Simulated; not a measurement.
# Gd₂Ga₈Co: crystal structure

Gd₂Ga₈Co, tetragonal, space group P4/mmm (No. 123), a = 4.125 Å and c = 10.846 Å. This is the relaxed structure, by PBEsol with D3(BJ) dispersion.

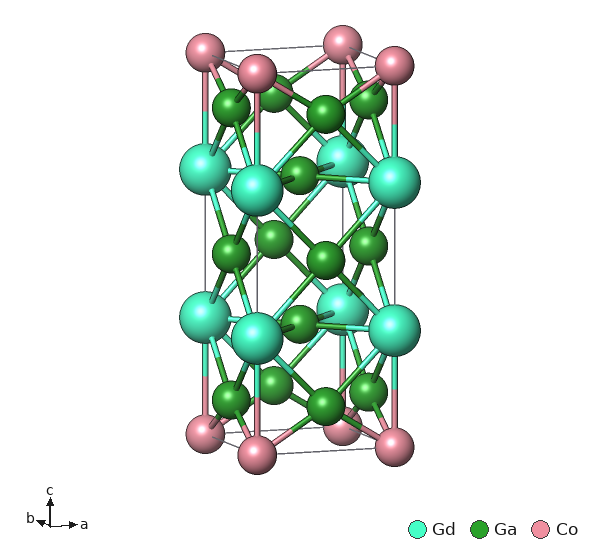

The picture shows more atoms than one cell owns: a corner is shared by eight cells, an edge by four and a face by two. That gives:

```
element        place  drawn  share of each  atoms
     Gd   on an edge      8            1/4      2
     Ga    on a face     12            1/2      6
     Ga       inside      2              1      2
     Co  at a corner      8            1/8      1
```

So the cell holds 2 Gd, 8 Ga and 1 Co, which is one formula unit of Gd₂Ga₈Co.

Its volume is 184.57 Å³ and the atoms in it weigh 931.22 u, so the density is 931.22 × 1.6605 / 184.57 = 8.38 g/cm³.

Cost of the run (cell relaxation, PBEsol+D3(BJ), spin-polarised, Gd2Ga8Co, 11 atoms, k-mesh 8×8×4, cutoff 420 eV): 5.2 min of wall time on 8 threads of Arm Neoverse V2, shared host.
